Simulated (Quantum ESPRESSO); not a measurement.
# TiAl₃: electron bands

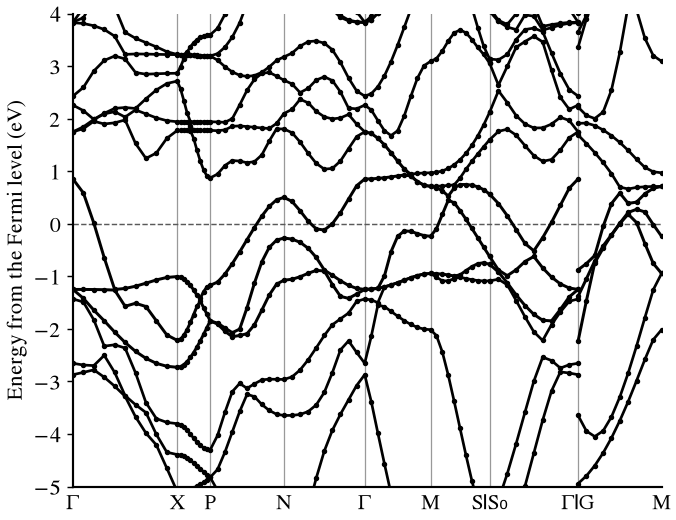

TiAl₃, tetragonal, space group I4/mmm (No. 139), a = 3.822 Å and c = 8.561 Å. The plot shows bands taken from a PBEsol calculation by Quantum ESPRESSO (a plane-wave cutoff of 544 eV and 14 × 14 × 14 k-points). Dots are the computed points. Zero is the Fermi level.

There is no gap: three bands pass through the Fermi level on the path. The lowest of them runs from −2.73 eV at X to 0.18 eV between M and G (about 40 % of the way from M). Another, higher up, runs from −2.22 eV at X to 0.45 eV between M and S (about 30 % of the way from M). The structure is taken as given: this run doesn't tell whether it is the form that the compound takes at room conditions.

Wall times in the study that this comes from, which may hold more runs than are used here (Quantum ESPRESSO's pw.x, PBEsol, TiAl3, 4 atoms, cutoff 544.2 eV), all on 2 MPI ranks of Arm Neoverse N1, shared host:

| run | k-mesh | wall time |
| --- | --- | --- |
| SCF | 14×14×14 | 2.8 min |
| bands at fixed density | – | 48 s |

Each time is that of one step. Some steps read the files of earlier runs, which need not all be listed here.

[This study's Quantum ESPRESSO runs used version 7.5.]
